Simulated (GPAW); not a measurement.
Consider LiPd (P-6m2).

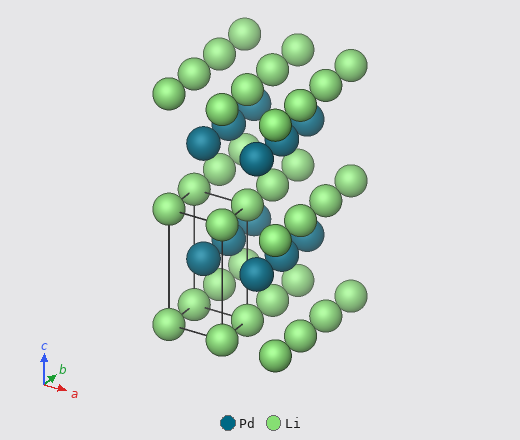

The structure (palladium blue, lithium green). 2×3×2 cells are drawn. Some periodic images of atoms are drawn too.

```cif
data_structure
_symmetry_space_group_name_H-M 'P 1'
_symmetry_Int_Tables_number 1
_cell_length_a 2.7673
_cell_length_b 2.7673
_cell_length_c 4.1306
_cell_angle_alpha 90.000
_cell_angle_beta 90.000
_cell_angle_gamma 120.000
_cell_volume 27.39
loop_
_atom_site_label
_atom_site_type_symbol
_atom_site_fract_x
_atom_site_fract_y
_atom_site_fract_z
_atom_site_occupancy
Pd1 Pd 0.33333 0.66667 0.50000 1
Li2 Li 0.00000 0.00000 0.00000 1
```

Absorber: atom 2, with 6 Pd at 2.61 Å and 6 Li at 2.77 Å (anticuboctahedral, as in hcp, site symmetry -6m2). Method: GPAW, LDA, excited-electron core hole (neutral cell), 16-atom cell with 6.3 Å between holes, 4×4×4 k points, dipole transitions, Gaussian full width 0.9 eV up to 4 eV, rising linearly to 3.5 eV at 25 eV.

Predict the near-edge structure at the Li K edge.

Main maxima up to 24 eV above the zero (height): 1.2 eV (1.34), 3.9 eV (0.80), 10.6 eV (1.68) and 18.6 eV (0.66). A K edge sees empty p states on the absorber. The total-energy difference is 56.31 eV. One term is added: -3.34 eV, since the hole is spin-paired here and a spin-polarised one costs that much less in the free atom (computed apart). The photon energy is then 52.97 eV. The tabulated edge of the element is 54.7 eV. The functional leaves an error in such absolute values: in the free atom LDA prices this hole 1.0 eV below PBE (computed apart), and PBE is itself good to a few eV.

The Li K spectrum (energy from the lowest empty level; intensity scaled to a mean of 1 over the first 20 eV; polarised curves are means over the symmetry-equivalent atoms):

| E (eV) | isotropic | ε ⊥ c | ε ∥ c |
| --- | --- | --- | --- |
| -2.0 | 0.00 | 0.00 | 0.00 |
| -0.5 | 0.09 | 0.10 | 0.05 |
| 1.0 | 1.32 | 1.63 | 0.71 |
| 2.5 | 0.88 | 0.83 | 0.96 |
| 4.0 | 0.79 | 0.83 | 0.72 |
| 5.5 | 0.87 | 0.98 | 0.65 |
| 7.0 | 1.32 | 1.34 | 1.26 |
| 8.5 | 1.36 | 1.31 | 1.45 |
| 10.0 | 1.61 | 1.54 | 1.76 |
| 11.5 | 1.48 | 1.48 | 1.50 |
| 13.0 | 0.90 | 0.75 | 1.20 |
| 14.5 | 0.80 | 0.80 | 0.82 |
| 16.0 | 0.66 | 0.63 | 0.71 |
| 17.5 | 0.63 | 0.68 | 0.51 |
| 19.0 | 0.65 | 0.74 | 0.48 |
| 20.5 | 0.58 | 0.63 | 0.48 |
| 22.0 | 0.49 | 0.53 | 0.43 |
| 23.5 | 0.45 | 0.47 | 0.42 |
| 25.0 | 0.47 | 0.44 | 0.52 |
| 26.5 | 0.50 | 0.44 | 0.63 |
| 28.0 | 0.53 | 0.47 | 0.65 |
| 29.5 | 0.58 | 0.53 | 0.67 |
| 31.0 | 0.63 | 0.60 | 0.69 |

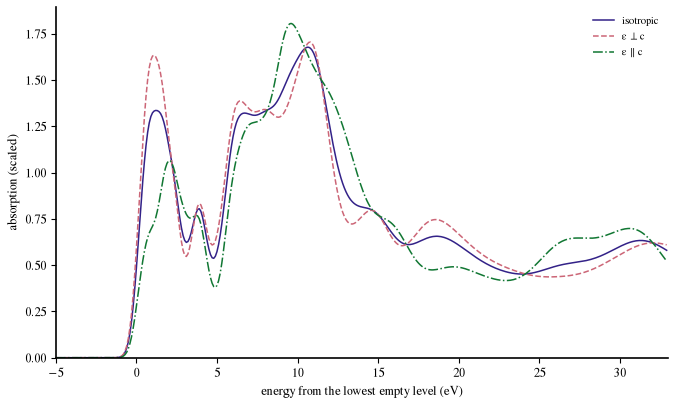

The Li K edge.

The holes are only 6.3 Å apart, so the shape is probably not converged with cell size; no larger cell was run here. The mesh is coarse (0.29 Å⁻¹ between points), so small maxima may be mesh ripples. The structure is a published determination, not relaxed.

Run times and hardware (GPAW, LDA, LiPd, cutoff 500 eV), all on 4 MPI ranks of Intel Xeon Platinum 8488C (Sapphire Rapids), shared host:

| run | atoms | k-mesh | spectrum's k-mesh | empty bands | core hole | wall time |
| --- | --- | --- | --- | --- | --- | --- |
| SCF | 2 | 10×10×6 | – | – | – | 13 s |
| core-level spectrum | 16 | 4×4×4 | 4×4×4 | 173 | XCH | 4 min |

[Banner, clock and machine lines of the logs are left out without a mark of their own.]

[Logs are printed without paths, hosts, clocks, repeated set-up lines and the standing remarks that a program may print on its own settings, such as how far it seeks lower states.]

[Hosts, paths, dates, database ids (printed as entryN), source tags and the programs' standing remarks are cut or masked in the printed files.]

[Lists of maxima count a maximum above −3 eV only where it reaches 4 % of the highest in the window and stands out from its surroundings by 2 % of it (1.5 % where it reaches 55 %); shoulders and weaker maxima are passed over, and of the rest the first, up to two pre-edge ones and the few strongest are named.]
